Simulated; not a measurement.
# ZrO2: energy landscapes, part 2 of 4

Aim: for ZrO2, disturb the structure and relax it again and break the symmetry and see whether a relaxation comes back.

DFT r2SCAN, scalar-relativistic, plane waves, PAW. The steps go on from the part before.

### 5 Relaxing from there

input.yaml

```yaml
crystal:
  lattice:
    - [5.2867531962, 0.0, 0.0]
    - [0.0, 5.0728629409, 0.0]
    - [0.0, 0.0, 5.098301789]
  atoms:
    - { symbol: Zr, position: [0.9637134168, 0.710059983, 0.7360882745] }
    - { symbol: Zr, position: [0.0331079973, 0.2369752496, 0.2467224291] }
    - { symbol: Zr, position: [0.4738141383, 0.2941037623, 0.7628702212] }
    - { symbol: Zr, position: [0.548763933, 0.7308459968, 0.2367361948] }
    - { symbol: O, position: [0.6032168118, 0.9580366384, 0.8745131398] }
    - { symbol: O, position: [0.3797106464, 0.0429324876, 0.4105619255] }
    - { symbol: O, position: [0.1203597533, 0.0998116968, 0.8757460397] }
    - { symbol: O, position: [0.8729691361, 0.9145296204, 0.3922148593] }
    - { symbol: O, position: [0.7634171871, 0.4713830308, 0.9853294919] }
    - { symbol: O, position: [0.2259916563, 0.5251383795, 0.4876842542] }
    - { symbol: O, position: [0.2824321579, 0.4937623201, 0.999038306] }
    - { symbol: O, position: [0.7325031659, 0.5224208346, 0.568494864] }
basis:
  ecutwfc: 500
kpoints:
  mp_grid: { grid: [4, 4, 4] }
hamiltonian:
  xc: r2scan
scf:
  occupations: { method: gaussian, width: 0.05 }
output:
  forces: true
  stress: true
  eigenvalues: true
relax:
  adjacent_minimum: "off"
  f_tol: 0.01
  max_steps: 80
  cell: { stress_tol: 0.1 }
```

On the command line:

```bash
dft run input.yaml --threads 2 --pin off --max-ram 5120MiB --backend cpu --events-out ev --progress --plain --runs-dir out
```

Standard output:

```text
Warning: RAYON_NUM_THREADS=2 ignored (pool sized by the plan → 2); use --threads N
Engine: dft, x86_64-unknown-linux-gnu
Pseudopotentials: kind: paw
Pseudopotential: Zr, paw, valence charge 12, recommended cutoff 500 eV (meta_gga), Zr.paw
Pseudopotential: O, paw, valence charge 6, recommended cutoff 500 eV (meta_gga), O.paw
Functional definition: r2SCAN
  parameter k0 = 0.174
  parameter k1 = 0.065
  parameter a1 = 4.9479
  exchange = r2scan_x(k0 = k0, k1 = k1, a1 = a1)
  correlation = r2scan_c
Crystal: 12 atoms, lattice volume = 136.731 Å³
Basis set: ecut = 500 eV, 3487 PW (Γ), exchange–correlation on 160×160×160 points (64 copies of the dense FFT grid, shifted against one another)
Bands: 60, of which v1, the nominal top of the filled ones, is band 48 counted from 1 (47 counted from 0)
Symmetry: 1 space group operations
Space group: P1 (ITA 1), of the structure as read, at distance tolerance 5.2e-5 Å
k-points: 36 of 64 (time reversal used)
Non-local potential: Zr, projectors of the file, l = 0: 3, l = 1: 2, l = 2: 2, l = 3: 2
Non-local potential: O, projectors of the file, l = 0: 2, l = 1: 2, l = 2: 1
PAW form: soft (Blöchl's): semilocal exchange-correlation on the pseudo side does not see the compensation charge
PAW frozen core: Zr, regenerated for the run's functional (the file was generated under x = pbe(κ = 0.804, μ = 0.2195149727645171), c = pbe(β = 0.06672455060314922))
PAW frozen core: O, regenerated for the run's functional (the file was generated under x = pbe(κ = 0.804, μ = 0.2195149727645171), c = pbe(β = 0.06672455060314922))
PAW one-centre angular grid: Zr, 590 points (default); XC on 160 Gauss nodes
PAW one-centre angular grid: O, 302 points (default); XC on 160 Gauss nodes
Initial density: superposition of atomic densities (neutral atoms: chi_scale 0, normalization atom), corrected by the library's trained network
Initial wavefunctions: pseudopotential atomic-orbital guess
Functional: x = r2scan, c = r2scan; τ floored in thin density (d = 2e-4 eV/Å³)
SCF iter   1: F=—  HF=-21348.597668 eV  |F-HF|=—  |Δ(HF+E_count)|=         —  Δρ=1.58e-2  dr2=4.26e-1  dr2_τ=8.91e-1  ethr=1.77e-3  ⟨swp⟩=6.1  Hψ=7568  notcnv=0  defer=2
preconditioner: auto → Resta (q_TF=auto, 2.572 Å⁻¹)  ε∞=3.8  [insulator: Δε(μ)=4.253 eV  Ē_g=17.815 eV  σ=0.050 eV  W_gap=1.00  n_scr=32 (ndim 8)  ℏωp=29.8 eV  f_vac=0.007  D(μ)=0.00/eV (n_scr^D=0)  ε∞_Penn≈3.8]
SCF iter   2: F=—  HF=-21348.844007 eV  |F-HF|=—  |Δ(HF+E_count)|=   2.46e-1  Δρ=7.25e-3  dr2=3.06e-2  dr2_τ=1.63e-2  ethr=4.44e-4  ⟨swp⟩=2.0  Hψ=3871  notcnv=0  defer=176
SCF iter   3: F=—  HF=-21348.842814 eV  |F-HF|=—  |Δ(HF+E_count)|=   1.19e-3  Δρ=3.13e-3  dr2=7.32e-3  dr2_τ=9.81e-4  ethr=3.19e-5  ⟨swp⟩=2.0  Hψ=3189  notcnv=0  defer=176
SCF iter   4: F=—  HF=-21348.842768 eV  |F-HF|=—  |Δ(HF+E_count)|=   4.51e-5  Δρ=8.67e-4  dr2=6.61e-4  dr2_τ=1.55e-4  ethr=7.62e-6  ⟨swp⟩=2.0  Hψ=3567  notcnv=0  defer=176
SCF iter   5: F=—  HF=-21348.842755 eV  |F-HF|=—  |Δ(HF+E_count)|=   1.38e-5  Δρ=2.52e-4  dr2=6.01e-5  dr2_τ=1.09e-5  ethr=6.88e-7  ⟨swp⟩=2.0  Hψ=3135  notcnv=0  defer=176
SCF iter   6: F=—  HF=-21348.842780 eV  |F-HF|=—  |Δ(HF+E_count)|=   2.53e-5  Δρ=7.17e-5  dr2=6.05e-6  dr2_τ=7.43e-7  ethr=6.27e-8  ⟨swp⟩=2.0  Hψ=2899  notcnv=0  defer=176
SCF iter   7: F=—  HF=-21348.842781 eV  |F-HF|=—  |Δ(HF+E_count)|=   1.32e-6  Δρ=3.25e-5  dr2=1.08e-6  dr2_τ=1.81e-7  ethr=6.30e-9  ⟨swp⟩=2.0  Hψ=3108  notcnv=0  defer=176
SCF iter   8: F=—  HF=-21348.842781 eV  |F-HF|=—  |Δ(HF+E_count)|=   1.77e-8  Δρ=9.80e-6  dr2=1.28e-7  dr2_τ=9.77e-9  ethr=1.12e-9  ⟨swp⟩=2.0  Hψ=3138  notcnv=0  defer=176
SCF iter   9: F=-21348.842781 eV  HF=-21348.842781 eV  |F-HF|=5.76e-9  |Δ(HF+E_count)|=   2.05e-9  Δρ=2.78e-6  dr2=9.36e-9  dr2_τ=1.13e-9  ethr=1.04e-10  ⟨swp⟩=10.9  Hψ=8322  notcnv=0
SCF 1 converged in 9 iterations: F = -21348.842781 eV  dr2 = 9.36e-9
relax step   1: F+E_penalty+E_count = -21348.84278125 eV  Δ(F+E_penalty+E_count) = +0.000e0 eV  max|allowed force component| = 7.558e0 eV/Å  Δτ_max = 0.0000 Å  P = +14.204 GPa  Ω = 136.731 Å³  (9 SCF iters, dr2 threshold 1.00e-7 eV, accepted)
Crystal: 12 atoms, lattice volume = 139.063 Å³
Basis set: ecut = 500 eV, 3547 PW (Γ), exchange–correlation on 160×160×160 points (64 copies of the dense FFT grid, shifted against one another)
Initial density: handed on by an earlier stage of this run
Initial wavefunctions: those handed on with the density
iter 1 solved again at ethr=5.21e-4 eV; its pass at ethr=3.10e-3 eV (dr2=5.00e-1 eV) is discarded
SCF iter   1: F=—  HF=-21351.092616 eV  |F-HF|=—  |Δ(HF+E_count)|=         —  Δρ=2.03e-2  dr2=5.01e-1  dr2_τ=7.41e0  ethr=5.21e-4  ⟨swp⟩=1.1  Hψ=11949  notcnv=0
preconditioner: auto → Resta (q_TF=auto, 2.565 Å⁻¹)  ε∞=3.8  [insulator: Δε(μ)=4.322 eV  Ē_g=17.522 eV  σ=0.050 eV  W_gap=1.00  n_scr=32 (ndim 8)  ℏωp=29.5 eV  f_vac=0.010  D(μ)=0.00/eV (n_scr^D=0)  ε∞_Penn≈3.8]
SCF iter   2: F=—  HF=-21351.812719 eV  |F-HF|=—  |Δ(HF+E_count)|=   7.20e-1  Δρ=9.81e-3  dr2=7.46e-2  dr2_τ=1.38e-2  ethr=5.21e-4  ⟨swp⟩=3.1  Hψ=4360  notcnv=0  defer=3
SCF iter   3: F=—  HF=-21351.817788 eV  |F-HF|=—  |Δ(HF+E_count)|=   5.07e-3  Δρ=4.06e-3  dr2=1.53e-2  dr2_τ=2.66e-3  ethr=7.78e-5  ⟨swp⟩=2.0  Hψ=3719  notcnv=0  defer=10
SCF iter   4: F=—  HF=-21351.818017 eV  |F-HF|=—  |Δ(HF+E_count)|=   2.29e-4  Δρ=1.26e-3  dr2=1.55e-3  dr2_τ=2.50e-4  ethr=1.60e-5  ⟨swp⟩=2.0  Hψ=3091  notcnv=0  defer=10
SCF iter   5: F=—  HF=-21351.818636 eV  |F-HF|=—  |Δ(HF+E_count)|=   6.19e-4  Δρ=2.96e-4  dr2=8.90e-5  dr2_τ=1.37e-5  ethr=1.61e-6  ⟨swp⟩=2.0  Hψ=3723  notcnv=0  defer=10
SCF iter   6: F=—  HF=-21351.818681 eV  |F-HF|=—  |Δ(HF+E_count)|=   4.57e-5  Δρ=1.52e-4  dr2=2.63e-5  dr2_τ=4.05e-6  ethr=9.27e-8  ⟨swp⟩=2.0  Hψ=3258  notcnv=0  defer=10
SCF iter   7: F=—  HF=-21351.818678 eV  |F-HF|=—  |Δ(HF+E_count)|=   2.91e-6  Δρ=4.36e-5  dr2=2.32e-6  dr2_τ=2.82e-7  ethr=2.74e-8  ⟨swp⟩=2.0  Hψ=3238  notcnv=0  defer=10
SCF iter   8: F=-21351.818679 eV  HF=-21351.818679 eV  |F-HF|=2.27e-8  |Δ(HF+E_count)|=   6.08e-7  Δρ=9.30e-6  dr2=9.28e-8  dr2_τ=1.03e-8  ethr=1.25e-9  ⟨swp⟩=7.2  Hψ=8653  notcnv=0
SCF 2 converged in 8 iterations: F = -21351.818679 eV  dr2 = 9.28e-8
relax step   2: F+E_penalty+E_count = -21351.81867898 eV  Δ(F+E_penalty+E_count) = -2.976e0 eV  max|allowed force component| = 2.175e0 eV/Å  Δτ_max = 0.1947 Å  P = +2.837 GPa  Ω = 139.063 Å³  energy of the carried Pulay correction = -1.894e-3 eV  (8 SCF iters, dr2 threshold 1.20e-6 eV, accepted)
Crystal: 12 atoms, lattice volume = 137.132 Å³
Basis set: ecut = 500 eV, 3501 PW (Γ), exchange–correlation on 160×160×160 points (64 copies of the dense FFT grid, shifted against one another)
iter 1 solved again at ethr=4.55e-4 eV; its pass at ethr=3.10e-3 eV (dr2=4.37e-1 eV) is discarded
SCF iter   1: F=—  HF=-21352.044415 eV  |F-HF|=—  |Δ(HF+E_count)|=         —  Δρ=1.90e-2  dr2=4.39e-1  dr2_τ=7.74e0  ethr=4.55e-4  ⟨swp⟩=1.1  Hψ=11729  notcnv=0
preconditioner: auto → Resta (q_TF=auto, 2.571 Å⁻¹)  ε∞=3.9  [insulator: Δε(μ)=4.337 eV  Ē_g=17.538 eV  σ=0.050 eV  W_gap=1.00  n_scr=32 (ndim 8)  ℏωp=29.7 eV  f_vac=0.003  D(μ)=0.00/eV (n_scr^D=0)  ε∞_Penn≈3.9]
SCF iter   2: F=—  HF=-21352.658486 eV  |F-HF|=—  |Δ(HF+E_count)|=   6.14e-1  Δρ=1.01e-2  dr2=9.37e-2  dr2_τ=1.09e-2  ethr=4.55e-4  ⟨swp⟩=3.1  Hψ=4481  notcnv=0
SCF iter   3: F=—  HF=-21352.655963 eV  |F-HF|=—  |Δ(HF+E_count)|=   2.52e-3  Δρ=4.16e-3  dr2=1.91e-2  dr2_τ=3.24e-3  ethr=9.76e-5  ⟨swp⟩=2.0  Hψ=3726  notcnv=0
SCF iter   4: F=—  HF=-21352.654261 eV  |F-HF|=—  |Δ(HF+E_count)|=   1.70e-3  Δρ=1.30e-3  dr2=1.56e-3  dr2_τ=1.68e-4  ethr=1.99e-5  ⟨swp⟩=2.0  Hψ=3264  notcnv=0
SCF iter   5: F=—  HF=-21352.654945 eV  |F-HF|=—  |Δ(HF+E_count)|=   6.84e-4  Δρ=4.34e-4  dr2=1.62e-4  dr2_τ=2.12e-5  ethr=1.62e-6  ⟨swp⟩=2.8  Hψ=3716  notcnv=0
SCF iter   6: F=—  HF=-21352.655021 eV  |F-HF|=—  |Δ(HF+E_count)|=   7.64e-5  Δρ=1.02e-4  dr2=1.17e-5  dr2_τ=1.55e-6  ethr=1.69e-7  ⟨swp⟩=2.0  Hψ=3194  notcnv=0
SCF iter   7: F=—  HF=-21352.655025 eV  |F-HF|=—  |Δ(HF+E_count)|=   3.11e-6  Δρ=6.42e-5  dr2=4.63e-6  dr2_τ=6.30e-7  ethr=1.22e-8  ⟨swp⟩=2.0  Hψ=3310  notcnv=0
SCF iter   8: F=-21352.655024 eV  HF=-21352.655024 eV  |F-HF|=4.80e-9  |Δ(HF+E_count)|=   6.21e-7  Δρ=1.06e-5  dr2=1.40e-7  dr2_τ=1.99e-8  ethr=1.25e-9  ⟨swp⟩=4.5  Hψ=9622  notcnv=0
SCF 3 converged in 8 iterations: F = -21352.655024 eV  dr2 = 1.40e-7
relax step   3: F+E_penalty+E_count = -21352.65502390 eV  Δ(F+E_penalty+E_count) = -8.363e-1 eV  max|allowed force component| = 3.985e-1 eV/Å  Δτ_max = 0.2000 Å  P = +0.317 GPa  Ω = 137.132 Å³  energy of the carried Pulay correction = -3.275e-4 eV  (8 SCF iters, dr2 threshold 1.20e-6 eV, accepted)
[... 11 lines left out ...]
relax step   4: F+E_penalty+E_count = -21352.70887155 eV  Δ(F+E_penalty+E_count) = -5.385e-2 eV  max|allowed force component| = 3.726e-2 eV/Å  Δτ_max = 0.0700 Å  P = +0.067 GPa  Ω = 136.823 Å³  energy of the carried Pulay correction = -7.479e-5 eV  (6 SCF iters, dr2 threshold 1.20e-6 eV, accepted)
[... 10 lines left out ...]
relax step   5: F+E_penalty+E_count = -21352.70997674 eV  Δ(F+E_penalty+E_count) = -1.105e-3 eV  max|allowed force component| = 5.409e-3 eV/Å  Δτ_max = 0.0202 Å  P = +0.028 GPa  Ω = 136.706 Å³  energy of the carried Pulay correction = +2.096e-5 eV  (6 SCF iters, dr2 threshold 8.82e-8 eV, accepted)
[... 10 lines left out ...]
relax step   6: F+E_penalty+E_count = -21352.71002951 eV  Δ(F+E_penalty+E_count) = -5.277e-5 eV  max|allowed force component| = 1.318e-3 eV/Å  Δτ_max = 0.0019 Å  P = -0.004 GPa  Ω = 136.726 Å³  energy of the carried Pulay correction = +4.402e-6 eV  (6 SCF iters, dr2 threshold 2.85e-8 eV, accepted)
Initial wavefunctions: pseudopotential atomic-orbital guess (no wavefunctions were taken with the density)
iter 1 solved again at ethr=1.10e-8 eV; its pass at ethr=3.10e-3 eV (dr2=1.05e-5 eV) is discarded
SCF iter   1: F=—  HF=-21352.710025 eV  |F-HF|=—  |Δ(HF+E_count)|=         —  Δρ=1.36e-6  dr2=1.00e-9  dr2_τ=4.20e-10  ethr=1.10e-8  ⟨swp⟩=4.1  Hψ=14919  notcnv=0
SCF iter   2: F=—  HF=-21352.710024 eV  |F-HF|=—  |Δ(HF+E_count)|=   6.54e-7  Δρ=6.65e-7  dr2=2.40e-10  dr2_τ=6.92e-11  ethr=1.00e-12  ⟨swp⟩=6.1  Hψ=11635  notcnv=0
SCF iter   3: F=-21352.710024 eV  HF=-21352.710024 eV  |F-HF|=4.37e-11  |Δ(HF+E_count)|=  5.46e-11  Δρ=3.14e-7  dr2=5.77e-11  dr2_τ=1.07e-11  ethr=1.00e-12  ⟨swp⟩=2.9  Hψ=5818  notcnv=0
SCF 7 converged in 3 iterations: F = -21352.710024 eV  dr2 = 5.77e-11
relax step   7: F+E_penalty+E_count = -21352.71002443 eV  Δ(F+E_penalty+E_count) = +5.079e-6 eV  max|allowed force component| = 1.315e-3 eV/Å  Δτ_max = 0.0000 Å  P = -0.009 GPa  Ω = 136.726 Å³  stress off target by 1.72e-2 GPa  SCF on the basis re-selected at this cell (its energy is not comparable with the rows above)  (3 SCF iters)
basis re-selected at this cell: Δ(F+E_penalty+E_count) = +5.079e-6 eV, ΔP = -0.004 GPa vs the last step (what re-selecting the basis moved, of the pressure what is left beyond the Pulay correction that the steps carried, after the strain that the cell walked since its last selection, with what the two solves' SCF thresholds leave and, on support functions, any second-order correction that the steps lacked; it is no measure of the basis error at this ecutwfc). This SCF's stress stands 1.72e-2 GPa from its target on what of the cell is left free (relax.cell.stress_tol is 1.00e-1 GPa) and its largest allowed force component is 1.31e-3 eV/Å (relax.f_tol is 1.00e-2 eV/Å): within both
SCF converged after 3 iterations
Free energy (F): -21352.710024 eV
Harris-Foulkes:  -21352.710024 eV  (|F-HF|=4.37e-11)
Internal energy: -21352.710024 eV  (E = F + TS)
E sigma→0 (E₀):  -21352.710024 eV
Fermi energy:    12.961556 eV
--- Per-component energies (eV) ---
  E_band       = -390.351853
  E_kinetic    = 2755.278505
  E_local      = -4758.537263  (includes V_loc(G=0)·N_el)
  E_nonlocal   = 678.294289
  E_hartree    = 1573.272181
  E_xc         = -1221.451083
  E_vxc        = -1704.393899  (∫ρ·V_xc dr)
  E_paw        = -13158.334539  (= ΣΔE_a)
  E_vpaw       = -611.299246  (= ΣTr[D̂ρ^β])
  E_aug_tail   = 0.008109  (compensation charges beyond the density's cutoff)
  E_vtau       = 103.753465  (kinetic-family band-sum trace: ∫τ·v_τ [+ j·A + Jᵃ·Aᵃ] dr)
  E_ewald      = -7220.325729
  E_core_change = -0.914494  (= ΣΔE_core)
  E_smearing   = -0.000000  (= −TS)
  E_closure    = 0.000000  (closes the sum)
  Σ components = -21352.710024   (vs F -21352.710024, Δ=0.00e0)
--- Forces (eV/Å), atoms counted from 1 ---
  atom   1  Zr    -0.00045313     0.00119845     0.00033998
  atom   2  Zr     0.00057172    -0.00121460     0.00031840
  atom   3  Zr    -0.00052358    -0.00116725     0.00036998
  atom   4  Zr     0.00046812     0.00131455     0.00014756
  atom   5  O      0.00080478    -0.00073143     0.00021493
  atom   6  O     -0.00075661     0.00073825     0.00030212
  atom   7  O      0.00069906     0.00077612     0.00030732
  atom   8  O     -0.00084206    -0.00077546     0.00034358
  atom   9  O     -0.00009151     0.00087336    -0.00070858
  atom  10  O      0.00004364    -0.00090903    -0.00057304
  atom  11  O      0.00002980    -0.00099204    -0.00060980
  atom  12  O      0.00004989     0.00088920    -0.00042659
  max |Σ_I F_I| component: 2.58e-5 eV/Å
--- Stress (GPa, compression-positive) ---
       -0.002451       0.000391       0.000084
        0.000391      -0.005944      -0.000286
        0.000084      -0.000286      -0.017186
  P = ⅓ Tr σ = -0.0085 GPa (-0.085 kbar)
--- Band table (eV; the first three rows and the last of 36) ---
  k-point 0: bands = ["-38.3370", "-38.2760", "-38.2739", "-38.2707", "-16.2524", "-16.2503", "-16.2225", "-15.8093", "-15.7175", "-15.6811", "-15.6773", "-15.6418", "-15.6237", "-15.5031", "-15.4818", "-15.4749", "-7.9173", "-6.8367", "-6.6954", "-6.6858", "-5.9557", "-5.9146", "-5.8720", "-5.6598", "5.5894", "5.7031", "5.8071", "6.1367", "6.3471", "6.3904", "7.7343", "7.7761", "7.8593", "7.9613", "8.2937", "8.4520", "8.7457", "8.7557", "8.8824", "9.2448", "9.3065", "9.5812", "9.6992", "9.8533", "9.9974", "10.4928", "10.6414", "10.7598", "15.6869", "15.7112", "15.9060", "16.1985", "16.2402", "16.5235", "16.6776", "16.9979", "17.2096", "17.6331", "17.6462", "17.7445"]
  k-point 1: bands = ["-38.3273", "-38.2805", "-38.2757", "-38.2742", "-16.1800", "-16.1720", "-16.1634", "-15.8814", "-15.7591", "-15.6995", "-15.6882", "-15.6556", "-15.5953", "-15.5628", "-15.5285", "-15.5050", "-7.6494", "-6.8064", "-6.7078", "-6.6489", "-6.0902", "-5.9383", "-5.8819", "-5.7755", "5.7057", "5.8514", "6.1411", "6.2803", "6.4933", "6.9063", "7.3633", "7.4000", "7.6875", "7.9906", "7.9946", "8.5297", "8.5817", "8.6057", "8.7983", "9.1457", "9.2964", "9.4497", "9.7135", "9.9084", "10.0149", "10.4312", "10.5605", "10.6277", "15.3965", "15.7251", "15.8038", "16.0905", "16.4483", "16.6441", "16.6806", "16.7159", "17.4946", "17.8007", "17.8284", "17.8316"]
  k-point 2: bands = ["-38.3039", "-38.3039", "-38.2749", "-38.2749", "-16.0394", "-16.0394", "-16.0332", "-16.0332", "-15.8482", "-15.8482", "-15.6714", "-15.6714", "-15.5775", "-15.5775", "-15.5530", "-15.5530", "-7.0351", "-7.0350", "-6.7477", "-6.7477", "-6.0404", "-6.0404", "-5.9070", "-5.9070", "5.9614", "5.9614", "6.7857", "6.7857", "6.8085", "6.8085", "7.1283", "7.1283", "7.4333", "7.4333", "8.3271", "8.3271", "8.3332", "8.3333", "8.8434", "8.8434", "9.1059", "9.1059", "9.8958", "9.8958", "10.3906", "10.3906", "10.5004", "10.5004", "15.3203", "15.3203", "15.8535", "15.8535", "16.7158", "16.7158", "16.7457", "16.7458", "17.7743", "17.7743", "17.8992", "17.8993"]
  k-point 35: bands = ["-38.2893", "-38.2893", "-38.2893", "-38.2893", "-16.2163", "-16.2163", "-16.2163", "-16.2163", "-15.5913", "-15.5913", "-15.5913", "-15.5913", "-15.5378", "-15.5378", "-15.5378", "-15.5378", "-7.0611", "-7.0611", "-7.0611", "-7.0610", "-5.8139", "-5.8139", "-5.8139", "-5.8139", "6.6824", "6.6824", "6.6824", "6.6824", "6.9050", "6.9050", "6.9050", "6.9050", "8.0456", "8.0457", "8.0457", "8.0457", "8.7192", "8.7192", "8.7192", "8.7192", "9.3279", "9.3279", "9.3279", "9.3279", "9.9309", "9.9310", "9.9310", "9.9310", "15.3740", "15.3740", "15.3740", "15.3741", "16.3655", "16.3656", "16.3656", "16.3656", "17.3787", "17.3787", "17.3787", "17.3787"]
--- Relaxed structure (6 steps of the walk, 6 accepted, 1 SCFs on fresh bases) ---
  F+E_penalty+E_count = -21352.71002443 eV   max|allowed force component| = 1.315e-3 eV/Å   (the final SCF, on the basis selected at the relaxed cell)
  cell:  # Å, volume = 136.7259 Å³
    - [5.286679479877607, -8.136941490606412e-6, -8.073861386395167e-8]
    - [-7.807738967205483e-6, 5.072619347922993, 1.3487855933755632e-6]
    - [-7.786060824625505e-8, 1.3555493384696228e-6, 5.098417340497063]
  atoms:
    - { symbol: Zr, position: [0.96942203376193, 0.73352564580269, 0.7512079814209518] }
    - { symbol: Zr, position: [0.030576850726923427, 0.26647519543644804, 0.2512072214173342] }
    - { symbol: Zr, position: [0.469422327906889, 0.26647357908298464, 0.7512079198014912] }
    - { symbol: Zr, position: [0.5305770406804676, 0.7335238231337202, 0.2512102549977311] }
    - { symbol: O, position: [0.6340974419359062, 0.9322327950636371, 0.8928034292472092] }
    - { symbol: O, position: [0.3659032095336065, 0.06776756347500194, 0.3928016306340733] }
    - { symbol: O, position: [0.13409843161329205, 0.06776753864158716, 0.8928012144582321] }
    - { symbol: O, position: [0.865904139239934, 0.9322322676340563, 0.39280133866027894] }
    - { symbol: O, position: [0.7705544537211767, 0.46361847646578996, 0.9999909468485498] }
    - { symbol: O, position: [0.2294451873121252, 0.536381846773219, 0.49998992497957484] }
    - { symbol: O, position: [0.2705535112709963, 0.5363841342179222, 0.9999896917821715] }
    - { symbol: O, position: [0.7294453724967537, 0.46361713417294437, 0.4999884457524046] }
```

Run time: 2.4 min. Hardware: 2 threads of Intel Xeon Platinum 8488C (Sapphire Rapids), shared host; peak memory 0.83 GiB.

Relaxation path:

| step | energy from step 1 (eV/cell) | largest force component (eV/Å) | pressure (GPa) | volume (Å³) |
| --- | --- | --- | --- | --- |
| 1 | 0.0000 | 7.5576 | 14.20 | 136.73 |
| 2 | -2.9759 | 2.1750 | 2.84 | 139.06 |
| 3 | -3.8122 | 0.3985 | 0.32 | 137.13 |
| 4 | -3.8661 | 0.0373 | 0.07 | 136.82 |
| 5 | -3.8672 | 0.0054 | 0.03 | 136.71 |
| 6 | -3.8672 | 0.0013 | 0.00 | 136.73 |
| 7 | -3.8672 | 0.0013 | -0.01 | 136.73 |

Step 1 is the start. Step 7 repeats the geometry before it on a plane-wave basis chosen anew for that cell, so its energy need not be comparable with the rows above.

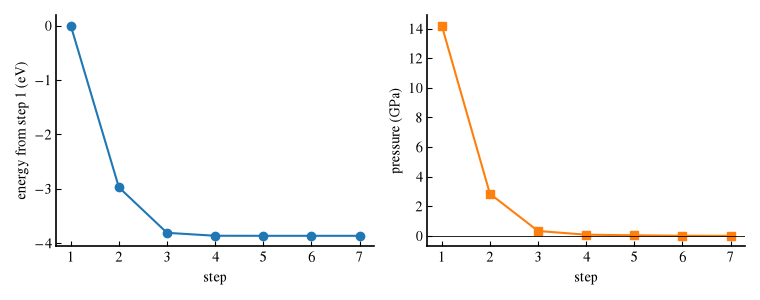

Energy and pressure along the relaxation.

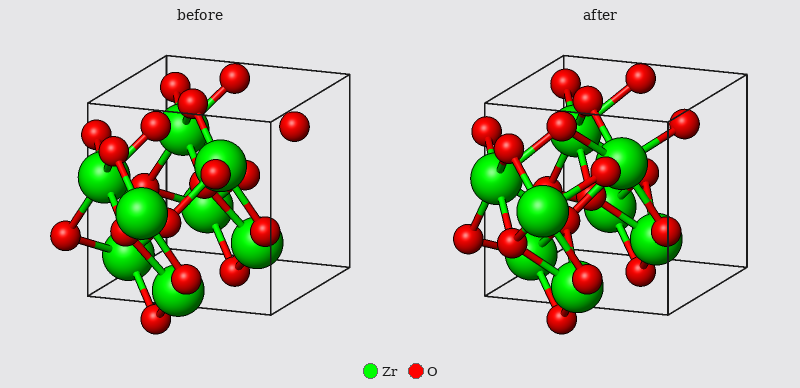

The structure before (left) and after (right) the relaxation, drawn at the same scale.

|  | before | after | change |
| --- | --- | --- | --- |
| a (Å) | 5.287 | 5.287 | 0.0 % |
| b (Å) | 5.073 | 5.073 | 0.0 % |
| c (Å) | 5.098 | 5.098 | 0.0 % |
| volume (Å³/atom) | 11.39 | 11.39 | 0.0 % |
| shortest distance (Å) | 1.769 | 2.038 | +15.2 % |
| space group (0.01 Å) | P1 | Pca2_1 | changed |

[end of part 2 of 4]
